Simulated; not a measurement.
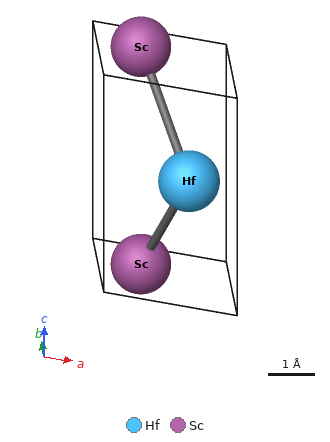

Fig. 1: The structure as given in the input (ball-and-stick view of the cell of the calculation, seen at an oblique angle). Near neighbours in the crystal (not all of them lie inside the picture): Hf has 6 Hf at 3.24 Å and 6 Sc at 3.16 Å; Sc has 6 Hf at 3.16 Å and 6 Sc at 3.24 Å.

## Single-point calculation of HfSc

The run: single-point calculation of HfSc (P-6m2, 2 atoms in the cell). Method and program: DFT r2SCAN, spin-orbit coupling, plane waves, PAW.

The structure derives from a Materials Project entry. It belongs to a series of runs on one base structure; here: spin-orbit coupling: topological invariants.

### Input file
```yaml
crystal:
  lattice:
    - [3.2401192524, 0.0, 0.0]
    - [-1.6200596262, 2.8060255839, 0.0]
    - [0.0, 0.0, 5.1041275023]
  atoms:
    - { symbol: Hf, position: [0.6666666667, 0.3333333333, 0.5] }
    - { symbol: Sc, position: [0.3333333333, 0.6666666667, 0.0] }
basis:
  ecutwfc: 500
  ecutrho_ratio: 4
kpoints:
  mp_grid: { grid: [6, 6, 4] }
hamiltonian:
  xc: r2scan
scf:
  occupations: { method: gaussian, width: 0.05 }
output:
  forces: true
  stress: true
  eigenvalues: true
  populations: true
  topological_invariants: true
magnetization:
  noncollinear: true
  spin_orbit: true
```

Launched with:
```bash
dft run input.yaml --threads 4 --pin off --max-ram 9216MiB --backend cpu --events-out ev --progress --plain --runs-dir out
```

### What the program printed
```
band count auto-derived: 56 (N_el = 37.0; filled up to band 37; 46 without output.topological_invariants, output.pair_interaction, output.eigenstates.de_dk, output.active_space.bands or, under a hybrid functional, output.transmission)
Engine: dft, x86_64-unknown-linux-gnu
Pseudopotentials: kind: paw_fr
Pseudopotential: Hf, paw_fr, valence charge 26, recommended cutoff 500 eV (meta_gga), Hf.paw#standard-fr
Pseudopotential: Sc, paw_fr, valence charge 11, recommended cutoff 500 eV (meta_gga), Sc.paw#standard-fr
Functional definition: r2SCAN
  parameter k0 = 0.174
  parameter k1 = 0.065
  parameter a1 = 4.9479
  exchange = r2scan_x(k0 = k0, k1 = k1, a1 = a1)
  correlation = r2scan_c
non-collinear run that drives no moment, with spin-orbit: no starting moment large enough to seed its density (crystal.atoms[].spin), no starting occupations that ask for one, no magnetisation constraint and no magnetic field, so the semilocal B_xc is pinned to zero
Crystal: 2 atoms, lattice volume = 46.406 Å³
Basis set: ecut = 500 eV, 1141 PW (Γ), exchange–correlation on 96×96×160 points (64 copies of the dense FFT grid, shifted against one another)
Bands: 56, of which v1, the nominal top of the filled ones, is band 37 counted from 1 (36 counted from 0)
Symmetry: 12 space group operations + 12 with time reversal
Magnetic group: BNS 187.210 (UNI 1440), of the structure as read, at distance tolerance 3.6e-5 Å
k-points: 21 of 144 (time reversal used)
Projection manifold: j_resolved (fully-relativistic pseudo-atomic orbitals)
Non-local potential: Hf, projectors of the file, l = 0: 3, l = 1: 4, l = 2: 4, l = 3: 6
Non-local potential: Sc, projectors of the file, l = 0: 3, l = 1: 4, l = 2: 6, l = 3: 2
PAW form: soft (Blöchl's): semilocal exchange-correlation on the pseudo side does not see the compensation charge
PAW frozen core: Hf, regenerated for the run's functional (the file was generated under x = pbe(κ = 0.804, μ = 0.2195149727645171), c = pbe(β = 0.06672455060314922))
PAW frozen core: Sc, regenerated for the run's functional (the file was generated under x = pbe(κ = 0.804, μ = 0.2195149727645171), c = pbe(β = 0.06672455060314922))
PAW one-centre angular grid: Hf, 974 points (default); XC on 224 Gauss nodes
PAW one-centre angular grid: Sc, 590 points (default); XC on 303 of its mesh's 2593 points in the sphere
Initial density: superposition of atomic densities (chi_scale 0.1, normalization cell, long waves kept (reshape's long-wave potential 0.00 eV rms))
Initial wavefunctions: pseudopotential atomic-orbital guess
Functional: x = r2scan, c = r2scan; τ floored in thin density (d = 2e-4 eV/Å³)
iter 1 solved again at ethr=2.14e-3 eV; its pass at ethr=3.10e-3 eV (dr2=7.91e-1 eV) is discarded
SCF iter   1: F=—  HF=-17847.450679 eV  |F-HF|=—  |Δ(HF+E_count)|=         —  Δρ=3.45e-2  dr2=7.90e-1  dr2_τ=5.93e-3  dr2_m=0.00e0 (ungated)  ethr=2.14e-3  |M|=0.00e0 ∫|m|=0.00e0 μB  |m|>n=0.0e0 m-floor=0.0e0 τ_xc=0.0e0  β_m=0.30  ⟨swp⟩=3.2  Hψ=6297  notcnv=0
preconditioner: auto → Resta (q_TF=auto, 2.627 Å⁻¹)  ε∞=3.6  [insulator: Δε(μ)=0.066 eV  Ē_g=18.992 eV  σ=0.050 eV  W_gap=0.54  n_scr=22 (ndim 8)  ℏωp=30.3 eV  f_vac=0.000  D(μ)=1.79/eV (n_scr^D=22)  ε∞_Penn≈3.6]
spin=Noncollinear: Resta preconditioning applied to the charge; magnetization (m_x, m_y, m_z) channels mix plain (no charge-response kernel on spin).
SCF iter   2: F=—  HF=-17847.453404 eV  |F-HF|=—  |Δ(HF+E_count)|=   2.72e-3  Δρ=2.32e-2  dr2=3.09e-1  dr2_τ=1.40e-3  dr2_m=0.00e0 (ungated)  ethr=2.13e-3  |M|=0.00e0 ∫|m|=0.00e0 μB  |m|>n=0.0e0 m-floor=0.0e0 τ_xc=0.0e0  β_m=0.46  ⟨swp⟩=2.5  Hψ=1587  notcnv=0  defer=18
SCF iter   3: F=—  HF=-17847.411453 eV  |F-HF|=—  |Δ(HF+E_count)|=   4.20e-2  Δρ=1.24e-2  dr2=8.95e-2  dr2_τ=1.44e-3  dr2_m=0.00e0 (ungated)  ethr=8.35e-4  |M|=0.00e0 ∫|m|=0.00e0 μB  |m|>n=0.0e0 m-floor=0.0e0 τ_xc=0.0e0  β_m=0.61  ⟨swp⟩=2.1  Hψ=1618  notcnv=0  defer=28
SCF iter   4: F=—  HF=-17847.408285 eV  |F-HF|=—  |Δ(HF+E_count)|=   3.17e-3  Δρ=2.62e-3  dr2=2.52e-3  dr2_τ=9.12e-5  dr2_m=0.00e0 (ungated)  ethr=2.42e-4  |M|=0.00e0 ∫|m|=0.00e0 μB  |m|>n=0.0e0 m-floor=0.0e0 τ_xc=0.0e0  β_m=0.68  ⟨swp⟩=2.5  Hψ=2131  notcnv=0  defer=84
SCF iter   5: F=—  HF=-17847.409315 eV  |F-HF|=—  |Δ(HF+E_count)|=   1.03e-3  Δρ=1.84e-3  dr2=1.04e-3  dr2_τ=3.57e-5  dr2_m=0.00e0 (ungated)  ethr=6.82e-6  |M|=0.00e0 ∫|m|=0.00e0 μB  |m|>n=0.0e0 m-floor=0.0e0 τ_xc=0.0e0  β_m=0.65  ⟨swp⟩=2.0  Hψ=2167  notcnv=0  defer=115
SCF iter   6: F=—  HF=-17847.409152 eV  |F-HF|=—  |Δ(HF+E_count)|=   1.64e-4  Δρ=5.57e-4  dr2=1.25e-4  dr2_τ=1.62e-6  dr2_m=0.00e0 (ungated)  ethr=2.80e-6  |M|=0.00e0 ∫|m|=0.00e0 μB  |m|>n=0.0e0 m-floor=0.0e0 τ_xc=0.0e0  β_m=0.78  ⟨swp⟩=2.1  Hψ=1639  notcnv=0  defer=111
SCF iter   7: F=—  HF=-17847.409188 eV  |F-HF|=—  |Δ(HF+E_count)|=   3.67e-5  Δρ=7.36e-5  dr2=2.86e-6  dr2_τ=1.26e-7  dr2_m=0.00e0 (ungated)  ethr=3.38e-7  |M|=0.00e0 ∫|m|=0.00e0 μB  |m|>n=0.0e0 m-floor=0.0e0 τ_xc=0.0e0  β_m=0.89  ⟨swp⟩=2.2  Hψ=1433  notcnv=0  defer=111
SCF iter   8: F=—  HF=-17847.409194 eV  |F-HF|=—  |Δ(HF+E_count)|=   5.91e-6  Δρ=3.65e-5  dr2=9.44e-7  dr2_τ=6.36e-9  dr2_m=0.00e0 (ungated)  ethr=7.73e-9  |M|=0.00e0 ∫|m|=0.00e0 μB  |m|>n=0.0e0 m-floor=0.0e0 τ_xc=0.0e0  β_m=0.95  ⟨swp⟩=2.0  Hψ=1855  notcnv=0  defer=111
SCF iter   9: F=-17847.409194 eV  HF=-17847.409194 eV  |F-HF|=2.84e-8  |Δ(HF+E_count)|=   2.33e-7  Δρ=6.51e-6  dr2=5.06e-8  dr2_τ=1.10e-9  dr2_m=0.00e0 (ungated)  ethr=2.70e-10  |M|=0.00e0 ∫|m|=0.00e0 μB  |m|>n=0.0e0 m-floor=0.0e0 τ_xc=0.0e0  ⟨swp⟩=5.8  Hψ=5216  notcnv=0
Converged-ψ floor refinement (derivative, response, wavefunction or occupation consumer): ⟨swp⟩=5.3  Hψ=7346  notcnv=0
SCF 1 converged in 9 iterations: F = -17847.409194 eV  dr2 = 5.06e-8
  greatest PAW one-centre occupation: 0.998 electrons in one spin orbital (limit 2), on the Sc atom at site 1 (counted from 0), in its partial waves of l = 0
```

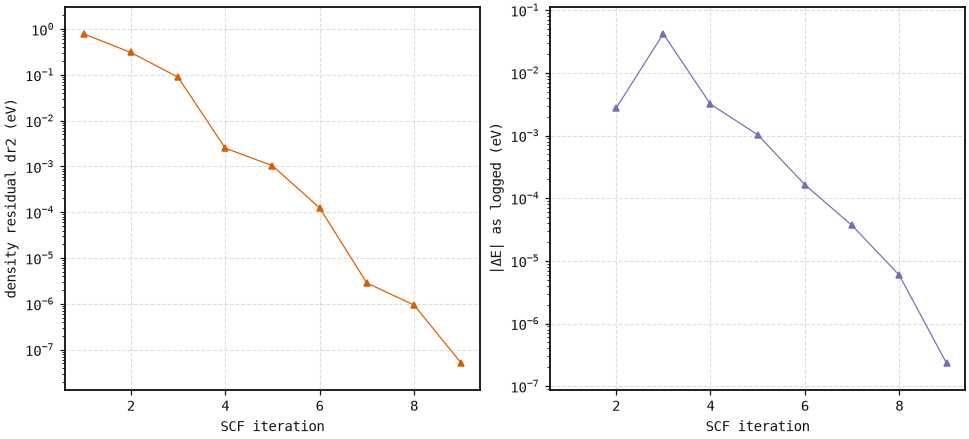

Fig. 2: Convergence of the self-consistent field: density residual dr2 and size of the energy change against the SCF iteration. The residual falls at every step.

```
NSCF: frozen V_eff on 24 k-points
SCF converged after 9 iterations
Magnetization: |M| = 0.0000 μB,  M = (+0.0000, +0.0000, +0.0000) μB
Absolute magnetization: 0.0000 μB (∫|m|)
  site 0: m = (+0.0000, +0.0000, +0.0000) μB, |m| = 0.0000 μB  (R = 1.31 Å)
  site 1: m = (+0.0000, +0.0000, +0.0000) μB, |m| = 0.0000 μB  (R = 1.31 Å)
Free energy (F): -17847.409194 eV
Harris-Foulkes:  -17847.409194 eV  (|F-HF|=2.84e-8)
Internal energy: -17847.405909 eV  (E = F + TS)
E sigma→0 (E₀):  -17847.407552 eV
Entropy (-TS):   -0.003285 eV (-1.643 meV/atom)
Fermi energy:    14.327810 eV
--- Per-component energies (eV) ---
  E_band       = -240.105843
  E_kinetic    = 684.330925
  E_local      = -6888.981008  (includes V_loc(G=0)·N_el)
  E_nonlocal   = -1168.700381
  E_hartree    = 3121.514381
  E_xc         = -382.821163
  E_vxc        = -434.180804  (∫ρ·V_xc dr)
  E_paw        = -7889.246772  (= ΣΔE_a)
  E_vpaw       = 1300.649057  (= ΣTr[D̂ρ^β])
  E_aug_tail   = 0.000004  (compensation charges beyond the density's cutoff)
  E_vtau       = 23.761291  (kinetic-family band-sum trace: ∫τ·v_τ [+ j·A + Jᵃ·Aᵃ] dr)
  E_ewald      = -5323.580814
  E_core_change = 0.078918  (= ΣΔE_core)
  E_smearing   = -0.003285  (= −TS)
  E_closure    = 0.000000  (closes the sum)
  Σ components = -17847.409194   (vs F -17847.409194, Δ=0.00e0)
--- Forces (eV/Å), atoms counted from 1 ---
  atom   1  Hf     0.00000000    -0.00000000     0.00000000
  atom   2  Sc     0.00000000     0.00000000    -0.00000000
  max |Σ_I F_I| component: 9.25e-18 eV/Å
--- Stress (GPa, compression-positive) ---
       -0.310904       0.000000       0.000000
        0.000000      -0.310904      -0.000000
        0.000000      -0.000000      -0.231541
  P = ⅓ Tr σ = -0.2844 GPa (-2.844 kbar)
--- Band table (eV; the first three rows and the last of 21) ---
  k-point 0: bands = ["-49.0276", "-49.0276", "-36.9601", "-36.9601", "-22.5862", "-22.5862", "-15.1286", "-15.1286", "-14.7470", "-14.7470", "-14.6377", "-14.6377", "-14.2813", "-14.2813", "-14.2649", "-14.2649", "1.5639", "1.5639", "1.5722", "1.5722", "1.6071", "1.6071", "3.3097", "3.3097", "3.3215", "3.3215", "3.3264", "3.3264", "3.3716", "3.3716", "7.8233", "7.8233", "11.7755", "11.7755", "14.9138", "14.9138", "15.9841", "15.9841", "16.2265", "16.2265", "16.3967", "16.3967", "16.6844", "16.6844", "16.9028", "16.9028", "17.2179", "17.2179", "17.2952", "17.2952", "19.3203", "19.3203", "19.5416", "19.5416", "23.1902", "23.1902"]
  k-point 1: bands = ["-49.0276", "-49.0276", "-36.9603", "-36.9603", "-22.5852", "-22.5852", "-15.0610", "-15.0610", "-14.7767", "-14.7767", "-14.6340", "-14.6340", "-14.3294", "-14.3294", "-14.2688", "-14.2688", "1.5636", "1.5636", "1.5722", "1.5726", "1.6072", "1.6072", "3.3093", "3.3093", "3.3218", "3.3218", "3.3262", "3.3268", "3.3717", "3.3717", "8.2798", "8.2798", "11.3216", "11.3216", "14.6777", "14.6777", "15.7838", "15.8890", "15.9959", "15.9959", "16.0787", "16.0787", "16.3754", "16.4602", "16.5567", "16.5567", "17.7493", "17.8259", "17.8259", "17.8834", "19.3906", "19.3906", "19.5230", "19.6532", "24.6078", "24.6078"]
  k-point 2: bands = ["-49.0276", "-49.0276", "-36.9606", "-36.9606", "-22.5841", "-22.5841", "-14.9440", "-14.9440", "-14.8541", "-14.8541", "-14.6303", "-14.6303", "-14.3792", "-14.3792", "-14.2727", "-14.2727", "1.5634", "1.5634", "1.5725", "1.5725", "1.6073", "1.6073", "3.3089", "3.3089", "3.3221", "3.3221", "3.3266", "3.3266", "3.3718", "3.3718", "9.0623", "9.0623", "10.4407", "10.4407", "14.8137", "14.8137", "15.4595", "15.4595", "15.7846", "15.7846", "16.1121", "16.1121", "16.1265", "16.1265", "16.1422", "16.1422", "18.4013", "18.4013", "18.5112", "18.5112", "19.2179", "19.2179", "19.4700", "19.4700", "25.8313", "25.8313"]
  k-point 20: bands = ["-48.9909", "-48.9909", "-36.9091", "-36.9091", "-22.7107", "-22.7074", "-15.2121", "-15.1717", "-15.0741", "-15.0631", "-14.9232", "-14.7829", "-14.5098", "-14.4552", "-14.4201", "-14.3677", "1.5623", "1.5630", "1.5723", "1.5734", "1.6065", "1.6070", "3.3129", "3.3144", "3.3147", "3.3151", "3.3318", "3.3330", "3.3650", "3.3661", "13.3774", "13.4065", "13.4273", "13.5781", "13.6629", "13.6706", "13.7134", "13.7919", "14.0813", "14.4415", "14.6488", "14.6748", "17.1257", "17.2139", "17.2557", "17.3224", "18.7434", "18.7993", "19.4627", "19.4643", "20.9716", "20.9719", "22.0769", "22.0848", "23.0112", "23.1412"]
--- Löwdin populations: 2 sites ---
  site symbol       q [e]
     0     Hf     26.0651
     1     Sc     10.6801
  spilling = 0.006886 (of n_electrons = 37.000000)
--- Topological invariants of the lowest 37 bands, as many as the electrons (of this functional, at the state reached) ---
  no Z2 indices: the filled and the empty bands touch
  bands 37 and 38 are not found separated in these cells of the mesh, within one of each symmetry-equivalent set of those that the search began with, neighbours on one line: 24
    smallest gap kept 0 eV, known to 1.0e-3 eV, at k = (0.1667, 0.8333, 0.0000) in reciprocal vectors, cells: 24
  smallest direct gap kept (no minimum is searched for): 0 eV, known to 1.0e-3 eV, at k = (0.0000, 0.1667, 0.0000) in reciprocal vectors
  plane       ν
  k1 = 0      –   in a cell that reaches it, or an image of one, bands 37 and 38 touch: smallest gap kept 0 eV, known to 1.0e-3 eV, at k = (0.0000, 0.1667, 0.0000) in reciprocal vectors
  k1 = 1/2    –   in a cell that reaches it, or an image of one, bands 37 and 38 touch: smallest gap kept 0 eV, known to 1.0e-3 eV, at k = (0.0000, 0.6667, 0.5000) in reciprocal vectors
  k2 = 0      –   in a cell that reaches it, or an image of one, bands 37 and 38 touch: smallest gap kept 0 eV, known to 1.0e-3 eV, at k = (0.0000, 0.1667, 0.0000) in reciprocal vectors
  k2 = 1/2    –   in a cell that reaches it, or an image of one, bands 37 and 38 touch: smallest gap kept 0 eV, known to 1.0e-3 eV, at k = (0.0000, 0.6667, 0.5000) in reciprocal vectors
  k3 = 0      –   in a cell that reaches it, or an image of one, bands 37 and 38 touch: smallest gap kept 0 eV, known to 1.0e-3 eV, at k = (0.0000, 0.1667, 0.0000) in reciprocal vectors
  k3 = 1/2    –   in a cell that reaches it, or an image of one, bands 37 and 38 touch: smallest gap kept 0 eV, known to 1.0e-3 eV, at k = (0.0000, 0.3333, 0.5000) in reciprocal vectors
```

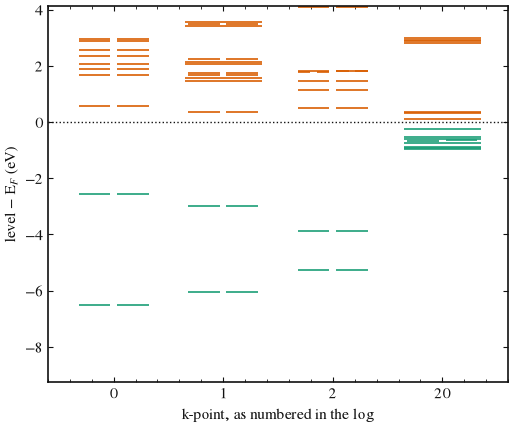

Fig. 3: Kohn–Sham levels near the Fermi level (dotted) at the few k-points that the log prints; levels within 0.02 eV of each other stand side by side. The system is metallic on the full mesh.

### Summary

| quantity | value |
| --- | --- |
| outcome | converged |
| space group (tolerance 0.01 Å) | P-6m2 (187) |
| electrons treated | 37 |
| free energy | −17847.4092 eV |
| Fermi energy | 14.328 eV |
| gap on the k-point mesh | none (metallic) |
| net moment of the cell | 0.00 μB |
| integrated absolute moment | 0.00 μB |
| pressure | −0.28 GPa |
| largest force (length of the vector) | under 0.001 eV/Å |
| hardware | 4 threads of Intel Xeon (Sapphire Rapids), 192 GiB of memory available, shared host |
| wall time | 4.3 min (CPU time 15 min) |
| peak memory | 1.1 GiB |
